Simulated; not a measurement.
## Preparing Ga2O3 (C2/m) as a host crystal

Before any defect goes in: Ga2O3 (C2/m) at rest, and how it screens a charge.

Method: plane-wave PAW DFT, PBE; relaxation of the host's cell and atoms; PAW set soft_1, in the first sound run; inputs show where later runs differ.

### Step 1. The structure

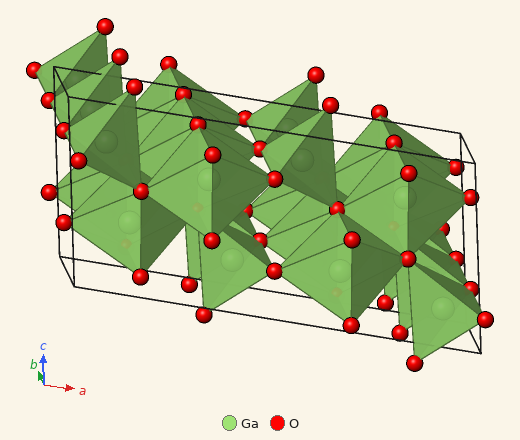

The starting structure, seen slightly off an axis (gallium green, oxygen red). 1×2×1 cells are drawn. This picture shows the conventional cell, with its axes. Some periodic images of atoms are drawn too.

### Step 2. Host cell relaxation

Lattice and positions are set free, within the symmetry that the program keeps.

Contents of cell/input.yaml:

```yaml
crystal:
  lattice:
    - [6.1402367, -1.5237837, 0.0]
    - [6.1402367, 1.5237837, 0.0]
    - [-1.3841309, 0.0, 5.6503489]
  atoms:
    - { symbol: Ga, position: [0.3411617, 0.3411617, 0.68526966] }
    - { symbol: Ga, position: [0.6588383, 0.6588383, 0.31473034] }
    - { symbol: Ga, position: [0.9095256, 0.9095256, 0.205214] }
    - { symbol: Ga, position: [0.0904744, 0.0904744, 0.794786] }
    - { symbol: O, position: [0.50353087, 0.50353087, 0.74333591] }
    - { symbol: O, position: [0.49646913, 0.49646913, 0.25666409] }
    - { symbol: O, position: [0.82662894, 0.82662894, 0.43676984] }
    - { symbol: O, position: [0.17337106, 0.17337106, 0.56323016] }
    - { symbol: O, position: [0.16450498, 0.16450498, 0.10915408] }
    - { symbol: O, position: [0.83549502, 0.83549502, 0.89084592] }
basis:
  ecutwfc: 420
  xc_grid: 2
hamiltonian:
  xc: pbe
  pseudopotentials: { kind: paw, paw: { folder: soft_1 } }
kpoints:
  mp_grid: { grid: [9, 9, 5] }
scf:
  occupations: { method: fixed }
  max_iter: 100
relax:
  f_tol: 0.005
  max_steps: 60
  cell: {}
output:
  forces: true
  stress: true
checkpoint:
  write: "../cell.run"
  compress: false
  write_wavefunctions: false
  write_every: 100000
```

Run with:

```
$ dft run input.yaml --threads 32 --pin off --max-ram 84787MiB --backend cuda --events-out ev --progress --plain --runs-dir out --max-vram 78GiB
```

Numbers of over 12 decimals in the logs are rounded to 6 here.

Log:

```text
[... repeated set-up lines and file paths are left out, and long positions are rounded to six places ...]
basis.fft_grid_basis auto: the FFT boxes are laid along the combinations [[1, -1, 0], [0, 1, 0], [0, 0, 1]] of the cell's own vectors, 3.048, 6.326 and 5.817 Å long. The dense box has 24×45×40 points. [...]
Engine: dft, aarch64-unknown-linux-gnu
Pseudopotentials: kind: paw
Pseudopotential: Ga, paw, valence charge 13, recommended cutoff 420 eV (normal), soft_1/Ga.paw
Pseudopotential: O, paw, valence charge 6, recommended cutoff 420 eV (normal), soft_1/O.paw
Functional definition: PBE
  parameter kappa = 0.804
  parameter beta = 0.066725
  exchange = pbe_x(kappa = kappa, mu = beta*pi^2/3)
  correlation = pbe_c(beta = beta)
[...]
Crystal: 10 atoms, lattice volume = 105.734 Å³
Basis set: ecut = 420 eV, 2047 PW (Γ), FFT grids on a1−a2, a2, a3, exchange–correlation on 48×90×80 points (8 copies of the dense FFT grid, shifted against one another)
Bands: 54, of which v1, the nominal top of the filled ones, is band 44 counted from 1 (43 counted from 0)
Symmetry: 4 space group operations
Space group: C2/m (ITA 12), of the structure as read, at distance tolerance 4.7e-5 Å
k-points: 115 of 405
Non-local potential: Ga, projectors of the file, l = 0: 2, l = 1: 2, l = 2: 3, l = 3: 1
Non-local potential: O, projectors of the file, l = 0: 2, l = 1: 2, l = 2: 1
PAW form: soft (Blöchl's): semilocal exchange-correlation on the pseudo side does not see the compensation charge
PAW one-centre angular grid: Ga, 590 points (default); XC on 64 Gauss nodes
PAW one-centre angular grid: O, 110 points (default); XC on 64 Gauss nodes
Initial density: superposition of atomic densities (chi_scale 0.1, normalization cell, long waves kept (reshape's long-wave potential 0.03 eV rms))
Initial wavefunctions: pseudopotential atomic-orbital guess
[...]
Functional: x = pbe(κ = 0.804, μ = 0.219515), c = pbe(β = 0.066725)
SCF iter   1: F=—  HF=-18542.580150 eV  |Δ(HF+E_count)|=         —  Δρ=1.22e-1  dr2=7.63e0  Hψ=17603
preconditioner: auto → Resta (q_TF=auto, 2.646 Å⁻¹)  ε∞=4.2  [insulator: Δε(μ)=2.816 eV  Ē_g=18.808 eV  n_scr=34 (ndim 8)  ℏωp=33.9 eV  f_vac=0.000  ε∞_Penn≈4.2]
SCF iter   2: F=—  HF=-18540.638628 eV  |Δ(HF+E_count)|=    1.94e0  Δρ=5.40e-2  dr2=1.45e0  Hψ=12071
SCF iter   3: F=—  HF=-18540.124895 eV  |Δ(HF+E_count)|=   5.14e-1  Δρ=1.61e-2  dr2=2.07e-1  Hψ=8718
automatic band count: iteration 3 solves 52 bands in place of 54: the levels show a gap, and the empty bands left out lie too high to hold charge; the band table lists the bands solved (type scf.n_extra_bands for more)
[...]
SCF 1 converged in 10 iterations: F = -18540.090635 eV  dr2 = 3.41e-8
  greatest PAW one-centre occupation: 0.998 electrons in one spin orbital (limit 2), on the Ga atom at site 1 (counted from 0), in its partial waves of l = 2
relax step   1: F+E_penalty+E_count = -18540.09063501 eV  Δ(F+E_penalty+E_count) = +0.000e0 eV  max|allowed force component| = 1.513e-1 eV/Å  Δτ_max = 0.0000 Å  P = +6.729 GPa  Ω = 105.734 Å³  (10 SCF iters, dr2 threshold 1.00e-7 eV, accepted)
[... the SCF cycles and remarks between the steps are left out from here to the last step ...]
relax step   2: F+E_penalty+E_count = -18540.14668916 eV  Δ(F+E_penalty+E_count) = -5.605e-2 eV  max|allowed force component| = 8.967e-2 eV/Å  Δτ_max = 0.0123 Å  P = +2.701 GPa  Ω = 107.973 Å³  energy of the carried Pulay correction = -6.276e-3 eV  (6 SCF iters, dr2 threshold 1.00e-6 eV, accepted)
relax step   3: F+E_penalty+E_count = -18540.15589149 eV  Δ(F+E_penalty+E_count) = -9.202e-3 eV  max|allowed force component| = 2.508e-2 eV/Å  Δτ_max = 0.0041 Å  P = +0.145 GPa  Ω = 109.442 Å³  energy of the carried Pulay correction = -1.032e-2 eV  (6 SCF iters, dr2 threshold 1.00e-6 eV, accepted)
relax step   4: F+E_penalty+E_count = -18540.15589674 eV  Δ(F+E_penalty+E_count) = -5.254e-6 eV  max|allowed force component| = 1.663e-2 eV/Å  Δτ_max = 0.0031 Å  P = -0.019 GPa  Ω = 109.527 Å³  energy of the carried Pulay correction = -1.056e-2 eV  (6 SCF iters, dr2 threshold 2.19e-7 eV, accepted)
relax step   5: F+E_penalty+E_count = -18540.15599274 eV  Δ(F+E_penalty+E_count) = -9.600e-5 eV  max|allowed force component| = 1.043e-2 eV/Å  Δτ_max = 0.0029 Å  P = -0.001 GPa  Ω = 109.519 Å³  energy of the carried Pulay correction = -1.053e-2 eV  (6 SCF iters, dr2 threshold 1.73e-8 eV, accepted)
relax step   6: F+E_penalty+E_count = -18540.15600186 eV  Δ(F+E_penalty+E_count) = -9.118e-6 eV  max|allowed force component| = 1.405e-3 eV/Å  Δτ_max = 0.0009 Å  P = +0.001 GPa  Ω = 109.518 Å³  energy of the carried Pulay correction = -1.053e-2 eV  (5 SCF iters, dr2 threshold 6.79e-9 eV, accepted)
relax step   7: F+E_penalty+E_count = -18540.16867018 eV  Δ(F+E_penalty+E_count) = -1.267e-2 eV  max|allowed force component| = 1.514e-3 eV/Å  Δτ_max = 0.0000 Å  P = +0.189 GPa  Ω = 109.518 Å³  stress off target by 2.02e-1 GPa  SCF on the basis re-selected at this cell (its energy is not comparable with the rows above)  (8 SCF iters)
relax step   8: F+E_penalty+E_count = -18540.16839926 eV  Δ(F+E_penalty+E_count) = +2.709e-4 eV  max|allowed force component| = 6.272e-4 eV/Å  Δτ_max = 0.0016 Å  P = +0.005 GPa  Ω = 109.646 Å³  energy of the carried Pulay correction = -3.515e-4 eV  (5 SCF iters, dr2 threshold 1.02e-7 eV, accepted)
[...]
iter 1 solved again at ethr=3.58e-8 eV; its pass at ethr=3.10e-3 eV (dr2=3.15e-5 eV) is discarded
SCF iter   1: F=—  HF=-18540.168122 eV  |Δ(HF+E_count)|=         —  Δρ=1.03e-4  dr2=2.95e-7  Hψ=35342
[...]
SCF iter   2: F=—  HF=-18540.168702 eV  |Δ(HF+E_count)|=   5.81e-4  Δρ=5.22e-5  dr2=7.94e-8  Hψ=10573
SCF iter   3: F=—  HF=-18540.168738 eV  |Δ(HF+E_count)|=   3.60e-5  Δρ=7.80e-6  dr2=1.04e-8  Hψ=10665
SCF iter   4: F=—  HF=-18540.168739 eV  |Δ(HF+E_count)|=   6.61e-7  Δρ=1.04e-6  dr2=6.37e-10  Hψ=10133
SCF iter   5: F=—  HF=-18540.168739 eV  |Δ(HF+E_count)|=   7.49e-9  Δρ=3.24e-7  dr2=1.08e-10  Hψ=29268
SCF iter   6: F=-18540.168739 eV  HF=-18540.168739 eV  |Δ(HF+E_count)|=  2.55e-10  Δρ=1.60e-7  dr2=2.01e-11  Hψ=18548
SCF 9 converged in 6 iterations: F = -18540.168739 eV  dr2 = 2.01e-11
relax step   9: F+E_penalty+E_count = -18540.16873913 eV  Δ(F+E_penalty+E_count) = -3.399e-4 eV  max|allowed force component| = 7.114e-4 eV/Å  Δτ_max = 0.0000 Å  P = +0.008 GPa  Ω = 109.646 Å³  stress off target by 9.25e-3 GPa  SCF on the basis re-selected at this cell (its energy is not comparable with the rows above)  (6 SCF iters)
basis re-selected at this cell: Δ(F+E_penalty+E_count) = -3.399e-4 eV, ΔP = +0.002 GPa vs the last step (what re-selecting the basis moved, of the pressure what is left beyond the Pulay correction that the steps carried, after the strain that the cell walked [...]
SCF converged after 6 iterations
Free energy (F): -18540.168739 eV
Harris-Foulkes:  -18540.168739 eV  (|F-HF|=3.64e-12)
Internal energy: -18540.168739 eV  (E = F + TS)
E sigma→0 (E₀):  -18540.168739 eV
Fermi energy:    7.518174 eV
--- Per-component energies (eV) ---
  E_band       = -149.104728
  E_kinetic    = 1457.914190
  E_local      = -7159.396785  (includes V_loc(G=0)·N_el)
  E_nonlocal   = -33.006342
  E_hartree    = 4152.187411
  E_xc         = -675.415299
  E_vxc        = -763.881753  (∫ρ·V_xc dr)
  E_paw        = -8981.255228  (= ΣΔE_a)
  E_vpaw       = -1955.112856  (= ΣTr[D̂ρ^β])
  E_aug_tail   = 0.003832  (compensation charges beyond the density's cutoff)
  E_ewald      = -7301.200518
  E_smearing   = -0.000000  (= −TS)
  E_closure    = -0.000000  (closes the sum)
  Σ components = -18540.168739   (vs F -18540.168739, Δ=0.00e0)
--- Forces (eV/Å), atoms counted from 1 ---
  atom   1  Ga     0.00043346     0.00000000     0.00047951
  atom   2  Ga    -0.00043346     0.00000000    -0.00047951
  atom   3  Ga     0.00071136     0.00000000     0.00034546
  atom   4  Ga    -0.00071136     0.00000000    -0.00034546
  atom   5  O      0.00003270     0.00000000     0.00022822
  atom   6  O     -0.00003270     0.00000000    -0.00022822
  [... 4 more lines of this table ...]
  max |Σ_I F_I| component: 1.36e-19 eV/Å
--- Stress (GPa, compression-positive) ---
        0.008416       0.000000      -0.000250
        0.000000       0.009245       0.000000
       -0.000250       0.000000       0.006053
  P = ⅓ Tr σ = 0.0079 GPa (0.079 kbar)
--- Band table (eV; the first three rows and the last of 115) ---
  k-point 0: bands = ["-11.0829", "-10.0345", "-10.0038", "-9.9029", "-9.4550", "-9.4534", "-5.4526", "-5.4236", "-5.4190", "-5.3620", [... rest cut ...]
  k-point 1: bands = ["-11.0164", "-10.1540", "-10.0172", "-9.8416", "-9.5057", "-9.4198", "-5.4429", "-5.4249", "-5.4199", "-5.3608", [... rest cut ...]
--- Relaxed structure (7 steps of the walk, 7 accepted, 2 SCFs on fresh bases) ---
  F+E_penalty+E_count = -18540.16873913 eV   max|allowed force component| = 7.114e-4 eV/Å   (the final SCF, on the basis selected at the relaxed cell)
  cell:  # Å, volume = 109.6464 Å³
    - [6.227977, -1.541610, 0.00672866]
    - [6.227977, 1.541610, 0.00672866]
    - [-1.397717, -1.1371675116375714e-17, 5.708577]
  atoms:
    - { symbol: Ga, position: [0.341509, 0.341509, 0.685808] }
    - { symbol: Ga, position: [0.658491, 0.658491, 0.314192] }
    - { symbol: Ga, position: [0.910092, 0.910092, 0.205263] }
    - { symbol: Ga, position: [0.089908, 0.089908, 0.794737] }
    - { symbol: O, position: [0.504000, 0.504000, 0.743311] }
    - { symbol: O, position: [0.496000, 0.496000, 0.256689] }
  [... 4 more lines of this table ...]
```

Run time: 6.5 s. Hardware: 1 × NVIDIA GB200 with 32 threads of Arm Neoverse V2, shared host; peak memory 1.1 GiB.

Step by step:

```csv
step,energy less that of the first step (eV),largest force component (eV/Å),pressure (GPa),volume (Å³)
1,0.0000,0.1513,6.73,105.73
2,-0.0561,0.0897,2.70,107.97
3,-0.0653,0.0251,0.14,109.44
4,-0.0653,0.0166,-0.02,109.53
5,-0.0654,0.0104,0.00,109.52
6,-0.0654,0.0014,0.00,109.52
7,-0.0780,0.0015,0.19,109.52
8,-0.0778,0.0006,0.01,109.65
9*,-0.0781,0.0007,0.01,109.65
```

Relaxation steps marked * repeat the geometry before them on a plane-wave basis chosen anew for their cell, so energy and pressure can jump there. The log counts 2 steps on a newly chosen plane-wave basis, not all of them marked here; energy and pressure can jump at such steps.

Forces are held to the 4 operations that the run works with; a distortion that breaks them can't arise in this run.

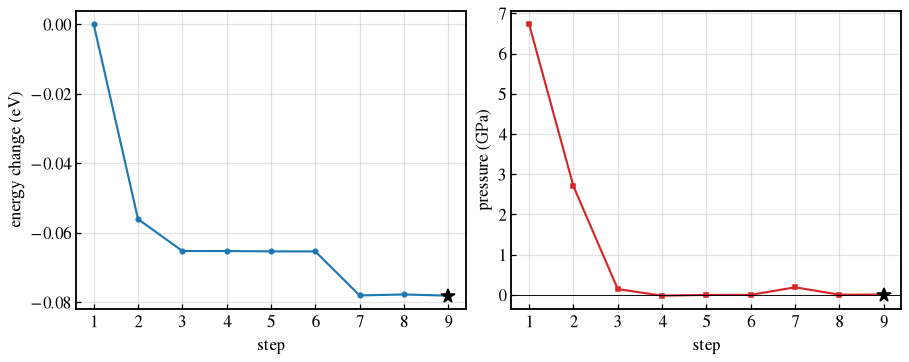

Energy and pressure along the relaxation. Stars mark steps on a basis chosen anew.

```csv
cell as run,before,after,change
a (Å),6.326,6.416,+1.4 %
b (Å),6.326,6.416,+1.4 %
c (Å),5.817,5.877,+1.0 %
α (°),103.35,103.29,-0.1 %
β (°),103.35,103.29,-0.1 %
γ (°),27.87,27.81,-0.2 %
volume (Å³/atom),10.57,10.96,+3.7 %
```

The atoms that moved most (Å, as changes of fractional coordinates times the final cell):

```csv
atom,dx,dy,dz,length
O10,0.012,0.000,0.000,0.012
O9,-0.012,0.000,0.000,0.012
Ga3,0.007,0.000,0.000,0.007
Ga4,-0.007,0.000,0.000,0.007
O8,0.002,0.000,0.006,0.007
O7,-0.002,0.000,-0.006,0.007
O6,-0.006,0.000,0.000,0.006
O5,0.006,0.000,0.000,0.006
```

Numbers from this step:

```yaml
pressure: 0.007905 GPa
```

The relaxation ends with a largest force component of 7.1e-4 eV/Å and a pressure of 0.01 GPa.

### Step 3. Dielectric tensors of the host

The response to a uniform electric field gives the electronic dielectric tensor.

This step: plane-wave PAW DFPT, PBEsol; dielectric tensors, Born charges and zone-centre modes of the host; PAW set soft_1.

Contents of eps/input.yaml:

```yaml
crystal:
  lattice:
    - [6.2279769957, -1.5416103843, 0.0067286595]
    - [6.2279769957, 1.5416103843, 0.0067286595]
    - [-1.397717474, 0.0, 5.7085769685]
  atoms:
    - { symbol: Ga, position: [0.341509018, 0.341509018, 0.6858078912] }
    - { symbol: Ga, position: [0.658490982, 0.658490982, 0.3141921088] }
    - { symbol: Ga, position: [0.9100915468, 0.9100915468, 0.2052625178] }
    - { symbol: Ga, position: [0.0899084532, 0.0899084532, 0.7947374822] }
    - { symbol: O, position: [0.5039999993, 0.5039999993, 0.7433108734] }
    - { symbol: O, position: [0.4960000007, 0.4960000007, 0.2566891266] }
    - { symbol: O, position: [0.8263076162, 0.8263076162, 0.4356701557] }
    - { symbol: O, position: [0.1736923838, 0.1736923838, 0.5643298443] }
    - { symbol: O, position: [0.163495109, 0.163495109, 0.1091574757] }
    - { symbol: O, position: [0.836504891, 0.836504891, 0.8908425243] }
basis:
  ecutwfc: 420
hamiltonian:
  xc: pbesol
  pseudopotentials: { kind: paw, paw: { folder: soft_1 }, xc_functional: pbe }
kpoints:
  mp_grid: { grid: [8, 8, 4] }
scf:
  occupations: { method: fixed }
  max_iter: 100
phonons:
  method: dfpt
  dielectric: true
  rigid_motions: translations
```

Log:

```text
[...]
Crystal: 10 atoms, lattice volume = 109.646 Å³
Basis set: ecut = 420 eV, 2141 PW (Γ), exchange–correlation on 90×90×80 points (8 copies of the dense FFT grid, shifted against one another)
Bands: 54, of which v1, the nominal top of the filled ones, is band 44 counted from 1 (43 counted from 0)
Symmetry: 4 space group operations
k-points: 132 of 256 (irreducible under 1 space group operation, time reversal used)
[...]
SCF iter   1: F=—  HF=-18343.983278 eV  |Δ(HF+E_count)|=         —  Δρ=1.13e-1  dr2=6.23e0  Hψ=21030
[...]
SCF iter   2: F=—  HF=-18342.380429 eV  |Δ(HF+E_count)|=    1.60e0  Δρ=5.13e-2  dr2=1.34e0  Hψ=13809
[...]
SCF iter  14: F=-18341.785944 eV  HF=-18341.785944 eV  |Δ(HF+E_count)|=  3.27e-11  Δρ=1.16e-7  dr2=1.41e-11  Hψ=30877
SCF 1 converged in 14 iterations: F = -18341.785944 eV  dr2 = 1.41e-11
[...]
the response reads at least the filled bands of the reference SCF and the lowest empty band at each k-point, and that SCF's band table does not vouch for those bands. The notice of the band table in this run's record says why
[...]
NSCF: frozen V_eff on 1 k-points
[...]
NSCF: frozen V_eff on 78 k-points, pencils in batches of 32, up to order 216
[...]
DFPT response loops at q = (0, 0, 0) (fractional): preconditioner auto → Resta (q_TF=auto, 2.630 Å⁻¹)  ε∞=5.6 (no band partly filled); β = 1.00, the filter's whole step (`scf.mixing.beta` (0.50) is not read by the response loops at its default; [...]
[...]
DFPT response loops at Γ: preconditioner auto → Resta (q_TF=auto, 2.630 Å⁻¹)  ε∞=5.6 (no band partly filled); β = 1.00, the filter's whole step (`scf.mixing.beta` (0.50) is not read by the response loops at its default; [...]
── the response to a field inside a basis, on 10×10×6 k-points: an SCF that follows is theirs, and a resumed run solves both again ──
[...]
Bands: 45, of which v1, the nominal top of the filled ones, is band 44 counted from 1 (43 counted from 0)
k-points: 165 of 600
[...]
Eigensolver: Dense (165 Hₖ)
SCF iter   1: F=—  HF=-18341.610259 eV  |Δ(HF+E_count)|=         —  Δρ=8.12e-4  dr2=1.77e-4
[...]
SCF 1 converged in 6 iterations: F = -18341.610392 eV  dr2 = 9.17e-9
[...]
SCF converged after 14 iterations
[...]
-1.42039    0.00000   -0.06237
         0.00000   -2.11993    0.00000
        -0.03940    0.00000   -2.55725
    site 9:
        -1.42039    0.00000   -0.06237
         0.00000   -2.11993    0.00000
        -0.03940    0.00000   -2.55725
  Z* charge neutrality: 1.898e-2 e pre-enforcement
  solved inside a basis spanned on kpoints, on 10×10×6 k-points, its susceptibility summed on 14×14×8: ε∞ is read to err by 1.8e-2, Z* by 2.3e-2 e (field_mesh: kpoints solves on kpoints); Z* is corrected for what the basis lacks
  optical modes at Γ without the LO–TO term, one row a degenerate level:
      ω (cm⁻¹)  modes    IR ((D/Å)²/amu)
        104.71      1             0.0000
        110.43      1             0.0000
        131.11      1             0.0000
        145.42      1             0.4731
        155.93      1             0.0000
        186.28      1             0.0000
        198.34      1            11.4572
        242.53      1             8.6530
        258.95      1             1.1630
        273.08      1            14.5338
        289.94      1             0.0000
        314.20      1             0.0000
        322.33      1             0.0000
        331.36      1             5.7500
        375.46      1             0.0000
        386.16      1            29.4735
        412.76      1            24.4135
        430.07      1             0.0000
        435.19      1             0.0000
        507.67      1            32.4650
        566.01      1             0.0000
        593.81      1             0.0000
        598.36      1             0.0000
        608.66      1            13.4737
        626.51      1             7.9930
        677.43      1             4.8536
        697.15      1             0.0000
  optical modes at Γ + LO–TO along q̂ = [1.0000, 0.0000, 0.0000]:
      ω (cm⁻¹)  modes    IR ((D/Å)²/amu)
        104.71      1             0.0000
        110.43      1             0.0000
        131.11      1             0.0000
        145.42      1             0.4731
        155.93      1             0.0000
        186.28      1             0.0000
        199.49      1            11.1103
[...]
optical modes at Γ + LO–TO along q̂ = [0.0000, 1.0000, 0.0000]:
      ω (cm⁻¹)  modes    IR ((D/Å)²/amu)
[...]
optical modes at Γ + LO–TO along q̂ = [0.0000, 0.0000, 1.0000]:
      ω (cm⁻¹)  modes    IR ((D/Å)²/amu)
[...]
412.76      1            24.4135
        430.07      1             0.0000
        431.01      1            23.1802
        435.19      1             0.0000
        566.01      1             0.0000
        593.81      1             0.0000
        595.08      1            21.4916
        598.36      1             0.0000
        608.66      1            13.4737
        641.20      1             7.0127
        697.15      1             0.0000
        723.64      1            30.7895
```

Run time: 26 s. Hardware: 1 × NVIDIA GB200 with 32 threads; peak memory 5.6 GiB; 4.8 min of CPU time.

The column dr2 measures how far the density is from self-consistency, as an energy; F and HF (Harris–Foulkes) agree once it is small.

Electronic dielectric tensor:

```
 4.21  0.00 -0.01
 0.00  4.32  0.00
-0.01  0.00  4.34
```

Static dielectric tensor:

```
11.66  0.00 -0.38
 0.00 12.04  0.00
-0.38  0.00 13.67
```

The principal values of the electronic dielectric tensor are 4.21, 4.32 and 4.34. The principal values of the static dielectric tensor are 11.59, 12.04 and 13.74.

(Part 1 of 2 ends here.)

[Logs are printed without paths, hosts, clocks, repeated set-up lines and the standing remarks that a program may print on its own settings, such as how far it seeks lower states.]

[Hosts, paths, dates, database ids (printed as entryN), source tags and the programs' standing remarks are cut or masked in the printed files.]

[Runs of the host that timed out are not shown.]

[For some hosts the program warned that the k-mesh of the response run may be too coarse for force constants and the static dielectric constant; such warnings are not always shown.]

[The program warned that the k-mesh of a response run behind this text may be too coarse: force constants, and the static dielectric constant and all else formed from them, are not shown converged.]
